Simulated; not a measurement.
# Valence photoemission of 1T-CdCl₂ trilayer: which shell makes which peak

1T-CdCl₂ trilayer, a = 3.850 Å in the plane. A PBEsol calculation by the program (a plane-wave cutoff of 420 eV and 12 × 12 × 1 k-points). Each shell's density of states is weighted with its atomic cross section and its angular factor (linearly polarised light, analyser at 0°) and broadened (Gaussian of 0.45 eV, Lorentzian of 0.05 eV growing by 0.08 eV per eV of depth). Atoms further below the surface count less.

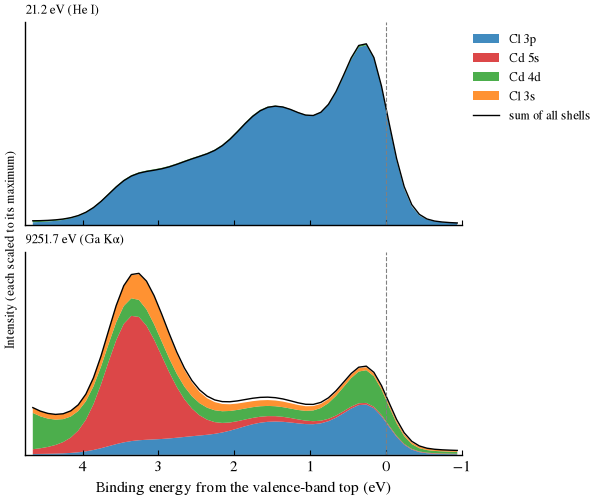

At 21.2 eV the plotted intensity is Cl 3p alone. At 9251.7 eV the plotted intensity is a mix of Cd 5s (36 %), Cl 3p (28 %) and Cd 4d (22 %). The share of Cd 5s grows the most on going to the higher photon energy. Between 21.2 and 9251.7 eV the cross section per electron falls by a factor of 3.3 × 10⁶ for Cl 3p and of 810 for Cd 5s. Other strong lines lie outside the plot: Cd 4d at 6.2 eV (with 9251.7 eV photons) and Cl 3s at 13.3 eV (with 9251.7 eV photons). Measured levels of such inner shells lie deeper. Spin–orbit coupling, left out here, splits the Cd 4d line. With the lifetime broadening chosen here, their tails reach into the plot and count in the shares.

Measured spectra hold satellites and a background too, and their peaks are shifted by self-energy effects.

The run (SCF, states at listed k-points, fields at the nuclei and DOS, PBEsol, CdCl2, 9 atoms, k-mesh 12×12×1, cutoff 420 eV) took 24 s on 4 threads of Arm Neoverse V1, shared host.
